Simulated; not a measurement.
## Electronic structure of BN in real space

```yaml
crystal:
  lattice:
    - [2.61011, 0.00000, 0.00000]
    - [-1.30506, 2.26042, 0.00000]
    - [0.00000, 0.00000, 6.18649]
  atoms:
    - { symbol: B, position: [0.33333, 0.66667, 0.25000] }
    - { symbol: B, position: [0.66667, 0.33333, 0.75000] }
    - { symbol: N, position: [0.33333, 0.66667, 0.75000] }
    - { symbol: N, position: [0.66667, 0.33333, 0.25000] }
```

Space group P6₃/mmc; computed pressure about −30 GPa in this cell; PAW files of the earlier set (soft_1).

All numbers below come from DFT LDA, scalar-relativistic, plane waves, PAW.

In a PAW calculation such maps are meaningful between the atoms, not at the nuclei.

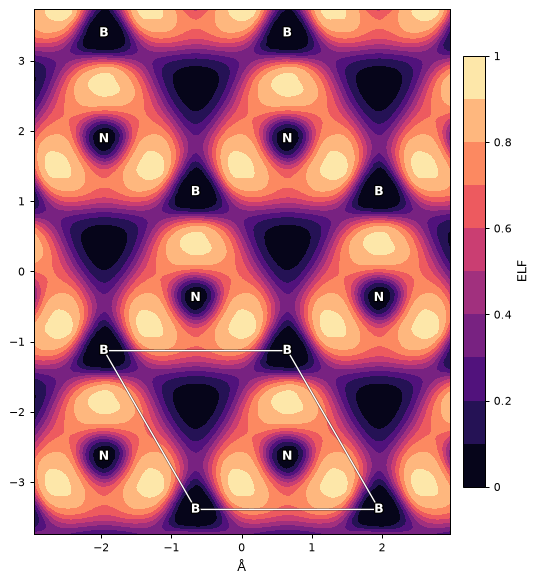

Figure 1. Electron localisation function on the (001) plane of the conventional cell.

Q: What do the fields say about this system?

A: The plane passes through B and N nuclei. B–N (1.51 Å): the ELF peaks at about 0.95 between the atoms (a polar covalent bond).

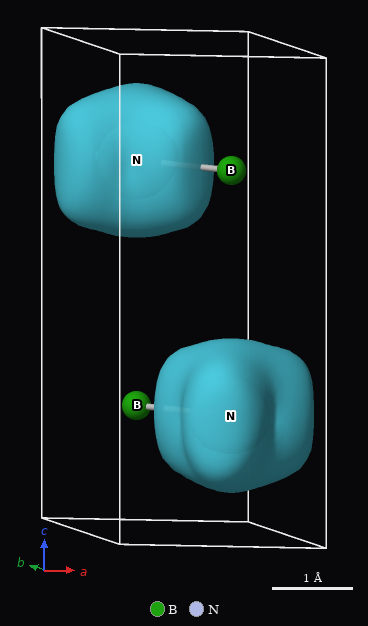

Figure 2. Isosurface of the electron localisation function at 0.7 (cyan), seen at an oblique angle. Only the valence region is drawn (cores and ρ < 0.01 e/Å³ removed). Sticks mark near contacts.

Q: Identify the bonds, lone pairs and shells in this picture.

A: The surface consists of two regions on N in which the atom's valence shell and bonds are merged, counted in one cell of 4 atoms. Any copies at cell faces, edges or corners count once.

Q: Metal or insulator at this level of theory?

A: It is gapped, with a Kohn–Sham gap of 3.8 eV on the k-point mesh, an upper bound to the gap of this method.

Time and hardware: the LDA single point behind this (4 atoms in its input) needed 1.6 s (wall time) on one thread of Intel Xeon 6975P-C (Granite Rapids), with a peak memory of 0.36 GiB. Command: `dft run input.yaml --threads 1 --pin off --max-ram 2048MiB --backend cpu --events-out ev --progress --plain --runs-dir out`. The host was shared, so the time is rough. The program was a development build.
